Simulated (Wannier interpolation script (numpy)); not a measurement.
# Anomalous Hall conductivity of CrO₂ from two sets of Wannier functions

CrO₂, tetragonal, space group P4₂/mnm (No. 136), with a = 4.421 Å and c = 2.917 Å. One run (PBE with spin–orbit coupling in the unnamed code) was turned into two sets of Wannier functions: one by projecting on atomic orbitals, one whose spread was then minimised. The physics shouldn't depend on this choice, so the difference hints at the error of the interpolation and of the sums, which run over 75 × 75 × 100 and 48 × 48 × 64 points. Counted along the magnetisation, which points along the c axis, with Fermi occupations at 300 K.

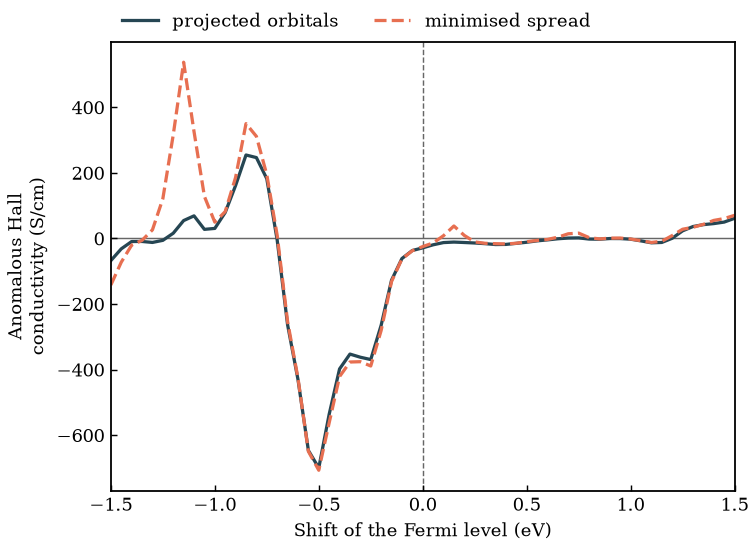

At the Fermi level the anomalous Hall conductivity is −29 with the projected orbitals and −25 S/cm with the minimised spread. Over the range shown the curves lie at most 483 S/cm apart, at −1.15 eV, or 68 % of the largest value. This is the intrinsic part alone; skew scattering and side jump are left out.

Values given without a source come from calculations.

Wall times of the underlying runs (Wannier interpolation script, PBE, spin-orbit, CrO2, 6 atoms, k-mesh 3×3×4, cutoff 900 eV), all on 8 threads of Arm Neoverse V2, shared host:

| run | wall time |
| --- | --- |
| sums over meshes up to 75×75×100 | 2.2 min |
| sums over meshes up to 24×24×32 | 16 s |

Each time is that of one step. Some steps read the files of earlier runs, which need not all be listed here.
